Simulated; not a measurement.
**Nudged elastic band of SiNH6**

- system: SiNH6, multiplicity 2
- method: UKS BHLYP-D4/def2-SVP

Figures and captions count atoms from 1; the log counts them from 0 in places.

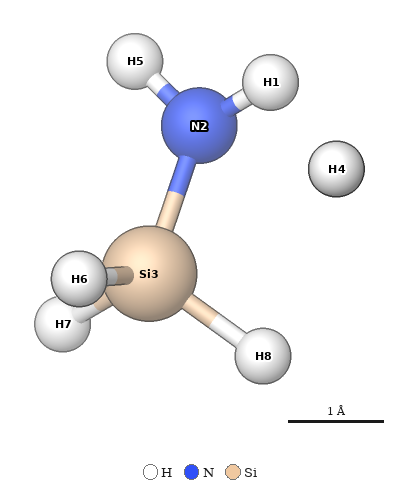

**Figure 1.** The structure as given in the input (ball-and-stick view, seen at a tilt; atoms are numbered from 1 in the order of the input). Bond lengths as drawn: H–N 1.01 Å, H–Si 1.49 Å and N–Si 1.72 Å.

**Input file**
```yaml
crystal:
  periodic: [false, false, false]
  atoms:
    - {symbol: H, position_ang: [0.945606, -0.693227, 1.105243]}
    - {symbol: N, position_ang: [0.973777, 0.161078, 0.572213]}
    - {symbol: Si, position_ang: [-0.176810, 0.417266, -0.680821]}
    - {symbol: H, position_ang: [-1.478620, -2.297776, 1.090859]}
    - {symbol: H, position_ang: [1.253149, 0.934140, 1.154522]}
    - {symbol: H, position_ang: [-1.583110, 0.661239, -0.238931]}
    - {symbol: H, position_ang: [0.255498, 1.607961, -1.457414]}
    - {symbol: H, position_ang: [-0.189488, -0.790780, -1.545672]}
basis:
  gaussian: {orbitals: def2-SVP}
magnetization: {spin_polarized: true, initial_magnetization: 1}
hamiltonian: {xc: {name: BHLYP}, dispersion: d4}
neb:
  images: 5
  climbing: immediate
  max_iterations: 40
  initial_path: idpp
  final_atoms:
    - {symbol: H, position_ang: [0.089759, -2.249702, 1.527810]}
    - {symbol: N, position_ang: [0.364274, 0.267867, 0.617903]}
    - {symbol: Si, position_ang: [-0.195349, 0.855602, -0.936101]}
    - {symbol: H, position_ang: [-0.002815, -2.958794, 1.749029]}
    - {symbol: H, position_ang: [0.817908, 1.001217, 1.167658]}
    - {symbol: H, position_ang: [-1.226606, 1.911428, -0.722268]}
    - {symbol: H, position_ang: [0.938137, 1.442170, -1.707212]}
    - {symbol: H, position_ang: [-0.785308, -0.269887, -1.696819]}
```

Run on 2 threads of Arm Neoverse V1, 23 GiB of memory available, shared host.

Launched with:
```bash
dft run in.yaml --threads 2 --pin off --events-out ev --progress --plain --max-ram 4352MiB
```

**What the program printed**
```
Functional definition: BHLYP
  name "BHLYP"
  cite "Becke, J. Chem. Phys. 98, 1372 (1993) doi:10.1063/1.464304"
  cite "Becke, Phys. Rev. A 38, 3098 (1988) doi:10.1103/PhysRevA.38.3098"
  cite "Lee, Yang & Parr, Phys. Rev. B 37, 785 (1988) doi:10.1103/PhysRevB.37.785"
  parameter a = 0.5
  exchange = (1 - a)*b88_x + a*exact_x
  correlation = lyp_c
661 factors; integrals over basis functions are off by at most 3.0e-4 eV
mean field evaluation 1: about -9454.8887 eV, gradient 2.9e1 eV
mean field evaluation 2: about -9454.4861 eV, gradient 3.0e1 eV
mean field evaluation 4: about -9458.3712 eV, gradient 2.4e-1 eV
mean field evaluation 8: about -9458.3834 eV, gradient 7.3e-3 eV
mean field evaluation 16: about -9458.3834 eV, gradient 2.6e-5 eV
mean field -9458.38344451 eV, -347.5891804632 hartree, gradient 2.6e-5 eV, S^2 0.750067; 0 other end points of the search recorded, 0 dependent functions left out
the calculation of the forces begins
reference -9458.38362309 eV, -347.5891870257 hartree; 14, 13 occupied and 48, 49 virtual orbitals, 661 factors
663 factors; integrals over basis functions are off by at most 3.6e-4 eV
mean field evaluation 32: about -9458.1634 eV, gradient 2.8e-4 eV
mean field -9458.16344416 eV, -347.5810955995 hartree, gradient 5.4e-5 eV, S^2 0.754513; 2 other end points of the search recorded, 0 dependent functions left out
[... from here on the field's lines of each further geometry are left out, up to the last ...]
WARN: NEB end point (image 0): max|allowed force component| = 1.412e-1 eV/Å (the criterion of neb.relax_end_points is 1.000e-2). That is over neb.f_tol: it is no minimum, so the barrier can be far off. Relax it first
WARN: NEB end point (image 6): max|allowed force component| = 2.575e-1 eV/Å (the criterion of neb.relax_end_points is 1.000e-2). That is over neb.f_tol: it is no minimum, so the barrier can be far off. Relax it first
NEB iter   1: max|band force component| = 4.873e0 eV/Å  barrier→ = 3.9838 eV  barrier← = 3.7473 eV  CI = image 3  Δτ_max = 0.2000 Å  (536 SCF iters)
NEB iter   2: max|band force component| = 4.792e0 eV/Å  barrier→ = 3.0692 eV  barrier← = 2.8326 eV  CI = image 3  Δτ_max = 0.2000 Å  (211 SCF iters)
NEB iter   3: max|band force component| = 3.643e0 eV/Å  barrier→ = 2.3590 eV  barrier← = 2.1225 eV  CI = image 3  Δτ_max = 0.2000 Å  (174 SCF iters)
NEB iter   4: max|band force component| = 2.102e0 eV/Å  barrier→ = 1.6897 eV  barrier← = 1.4531 eV  CI = image 3  Δτ_max = 0.1010 Å  (171 SCF iters)
NEB iter   5: max|band force component| = 1.925e0 eV/Å  barrier→ = 1.3394 eV  barrier← = 1.1029 eV  CI = image 3  Δτ_max = 0.2000 Å  (166 SCF iters)
NEB iter   6: max|band force component| = 1.123e0 eV/Å  barrier→ = 0.8361 eV  barrier← = 0.5996 eV  CI = image 3  Δτ_max = 0.2000 Å  (163 SCF iters)
NEB iter   7: max|band force component| = 8.094e-1 eV/Å  barrier→ = 0.6704 eV  barrier← = 0.4338 eV  CI = image 3  Δτ_max = 0.0834 Å  (164 SCF iters)
NEB iter   8: max|band force component| = 3.225e-1 eV/Å  barrier→ = 0.6385 eV  barrier← = 0.4019 eV  CI = image 3  Δτ_max = 0.1006 Å  (160 SCF iters)
NEB iter   9: max|band force component| = 2.012e-1 eV/Å  barrier→ = 0.6467 eV  barrier← = 0.4101 eV  CI = image 3  Δτ_max = 0.0279 Å  (157 SCF iters)
NEB iter  10: max|band force component| = 9.111e-2 eV/Å  barrier→ = 0.6442 eV  barrier← = 0.4077 eV  CI = image 3  Δτ_max = 0.0434 Å  (144 SCF iters)
NEB iter  11: max|band force component| = 6.579e-2 eV/Å  barrier→ = 0.6430 eV  barrier← = 0.4064 eV  CI = image 3  Δτ_max = 0.0787 Å  (157 SCF iters)
the calculation of the forces begins
reference -9457.83287270 eV, -347.5689473223 hartree; 14, 13 occupied and 48, 49 virtual orbitals, 661 factors
these checks for a lower state are left out or cut short: stability, starts, cluster_reference, orbital_swaps, neighbouring_geometries, increment
661 factors; integrals over basis functions are off by at most 8.0e-4 eV
mean field evaluation 1280: about -9457.3446 eV, gradient 9.3e-2 eV
mean field -9457.35680688 eV, -347.5514522262 hartree, gradient 3.9e-6 eV, S^2 0.754143; 0 other end points of the search recorded, 0 dependent functions left out
the calculation of the forces begins
reference -9457.35697869 eV, -347.5514585402 hartree; 14, 13 occupied and 48, 49 virtual orbitals, 661 factors
NEB iter  12: max|band force component| = 3.980e-2 eV/Å  barrier→ = 0.6420 eV  barrier← = 0.4054 eV  CI = image 3  CI's point: of a kind that is not told: the force calls were inconclusive, a negative curvature could not be distinguished from the path's own, the only one lies far off the path, or fixed occupations may fill a level only in part  Δτ_max = 0.0000 Å  (2046 SCF iters)
```

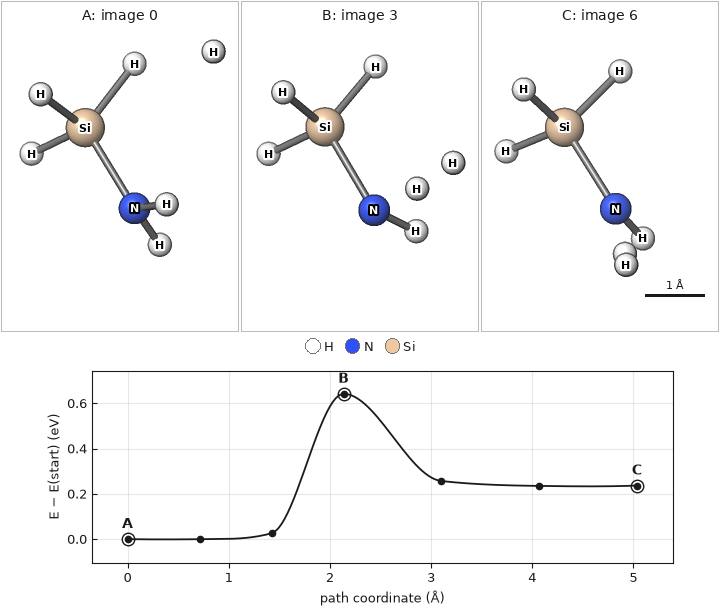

**Figure 2.** Images of the last band (counted from 0; ball-and-stick, seen at a tilt) above the energy along the path; the line is a cubic interpolation that uses the forces. The highest image is number 3, 0.642 eV above the start and 0.405 eV above the end (the climbing image); the end lies 0.237 eV above the start. The path is 5.03 Å long. The band converged in 12 iterations. The end points carry forces over 0.1 eV/Å, so they aren't fully relaxed minima and the barriers are approximate.

```
Total energy: -9457.85787338 eV, -347.5698660805 hartree
Atom 0 at     0.477254    -1.150884     0.976385 Å, force     0.004213    -0.010226     0.014484 eV/Å
Atom 1 at     0.847196     0.032236     0.503033 Å, force    -0.019328    -0.002715    -0.039649 eV/Å
Atom 2 at    -0.297167     0.476604    -0.760520 Å, force     0.027718    -0.020120     0.036900 eV/Å
Atom 3 at    -0.039459    -1.767623     1.356873 Å, force     0.001581     0.006887    -0.000183 eV/Å
Atom 4 at     0.795290     0.590698     1.351474 Å, force    -0.011816     0.009711    -0.007640 eV/Å
Atom 5 at    -1.673109     0.768548    -0.287969 Å, force    -0.006485     0.003949     0.002493 eV/Å
Atom 6 at     0.238107     1.692049    -1.415732 Å, force     0.004930     0.011188     0.002435 eV/Å
Atom 7 at    -0.348111    -0.641728    -1.723545 Å, force    -0.000814     0.001325    -0.008841 eV/Å
Dipole moment:    -0.135959     0.168330     0.124195 e Å
```

**The last band as extended XYZ (Å, eV, eV/Å)**
```
8
Properties=species:S:1:pos:R:3:forces:R:3 image=0 energy=-9458.49966
H     0.9456   -0.6932    1.1052    0.0262   0.0238  -0.0011
N     0.9738    0.1611    0.5722    0.0225  -0.0123   0.1194
Si   -0.1768    0.4173   -0.6808   -0.0774   0.0128  -0.1412
H    -1.4786   -2.2978    1.0909    0.0073   0.0108  -0.0043
H     1.2531    0.9341    1.1545    0.0150  -0.0330  -0.0017
H    -1.5831    0.6612   -0.2389    0.0757  -0.0129  -0.0373
H     0.2555    1.6080   -1.4574   -0.0480  -0.0651   0.0303
H    -0.1895   -0.7908   -1.5457   -0.0213   0.0759   0.0359
8
Properties=species:S:1:pos:R:3:forces:R:3 image=1 energy=-9458.50000
H     0.8301   -0.8028    0.9825    0.0092  -0.0155   0.0194
N     0.8388    0.1140    0.5690   -0.0101   0.0187  -0.0353
Si   -0.2192    0.4815   -0.7403   -0.0019  -0.0032   0.0146
H    -0.9576   -2.3765    1.4075   -0.0054   0.0028  -0.0004
H     1.0782    0.8160    1.2490    0.0045  -0.0038   0.0105
H    -1.6384    0.7464   -0.3746   -0.0035  -0.0083   0.0002
H     0.2794    1.6958   -1.4266    0.0052   0.0070  -0.0071
H    -0.2113   -0.6745   -1.6665    0.0021   0.0023  -0.0017
8
Properties=species:S:1:pos:R:3:forces:R:3 image=2 energy=-9458.47353
H     0.7715   -0.9485    0.8050    0.0839   0.0463  -0.0224
N     0.7546    0.0243    0.5412   -0.0112  -0.0093  -0.0087
Si   -0.2689    0.5071   -0.7614   -0.0159  -0.0083   0.0003
H    -0.4419   -2.1175    1.5806   -0.0777  -0.0783   0.0544
H     0.8751    0.6113    1.3503    0.0231   0.0155  -0.0052
H    -1.6767    0.8055   -0.3818   -0.0104   0.0013  -0.0152
H     0.2729    1.7280   -1.4004    0.0011   0.0218  -0.0028
H    -0.2867   -0.6103   -1.7335    0.0071   0.0109  -0.0004
8
Properties=species:S:1:pos:R:3:forces:R:3 image=3 energy=-9457.85771
H     0.4773   -1.1509    0.9764    0.0042  -0.0102   0.0145
N     0.8472    0.0322    0.5030   -0.0193  -0.0027  -0.0396
Si   -0.2972    0.4766   -0.7605    0.0277  -0.0201   0.0369
H    -0.0395   -1.7676    1.3569    0.0016   0.0069  -0.0002
H     0.7953    0.5907    1.3515   -0.0118   0.0097  -0.0076
H    -1.6731    0.7685   -0.2880   -0.0065   0.0039   0.0025
H     0.2381    1.6920   -1.4157    0.0049   0.0112   0.0024
H    -0.3481   -0.6417   -1.7235   -0.0008   0.0013  -0.0088
8
Properties=species:S:1:pos:R:3:forces:R:3 image=4 energy=-9458.24300
H     0.4939   -1.7383    1.1890   -0.0063  -0.0445   0.0204
N     0.9216    0.3707    0.4280    0.0451  -0.0071   0.0034
Si   -0.3046    0.6110   -0.8085   -0.0151   0.0249  -0.0069
H    -0.0041   -2.2458    1.4455   -0.0022  -0.0249   0.0081
H     0.7889    0.9224    1.2743   -0.0218   0.0355  -0.0131
H    -1.6745    0.7505   -0.2540    0.0044   0.0036   0.0049
H     0.0505    1.8587   -1.5295   -0.0098   0.0092  -0.0131
H    -0.2717   -0.5294   -1.7448    0.0056   0.0032  -0.0037
8
Properties=species:S:1:pos:R:3:forces:R:3 image=5 energy=-9458.26463
H     0.6022   -2.0507    1.2824    0.0063  -0.0007   0.0025
N     0.6139    0.3871    0.5722   -0.0022   0.0045   0.0065
Si   -0.3878    0.7357   -0.8316   -0.0090   0.0043  -0.0136
H     0.4730   -2.7742    1.4577   -0.0012  -0.0055   0.0021
H     0.7355    1.1919    1.1863    0.0057  -0.0043   0.0045
H    -1.7656    1.0443   -0.3718    0.0000   0.0023  -0.0021
H     0.1431    1.9068   -1.5742    0.0007   0.0002   0.0002
H    -0.4142   -0.4410   -1.7208   -0.0003  -0.0009   0.0000
8
Properties=species:S:1:pos:R:3:forces:R:3 image=6 energy=-9458.26311
H     0.9139   -2.2170    1.2858   -0.0578   0.2575  -0.0535
N     0.2865    0.3177    0.6350    0.1013   0.1007   0.2136
Si   -0.5181    0.8211   -0.8390   -0.1362   0.0108  -0.2490
H     1.0744   -2.9328    1.4345    0.0530  -0.2339   0.0496
H     0.4987    1.1079    1.2485   -0.0039  -0.1238  -0.0345
H    -1.8291    1.4445   -0.4975    0.1007  -0.0459  -0.0274
H     0.3131    1.8220   -1.5674   -0.0604  -0.0768   0.0584
H    -0.7393   -0.3635   -1.7000    0.0034   0.1114   0.0428
```

**Results in brief**

```tsv
quantity	value
outcome	converged
highest image above the start	0.642 eV
highest image above the end	0.405 eV
dipole moment (one image of the band)	1.20 D
wall time	2.5 min (CPU time 4.8 min)
peak memory	0.41 GiB
```
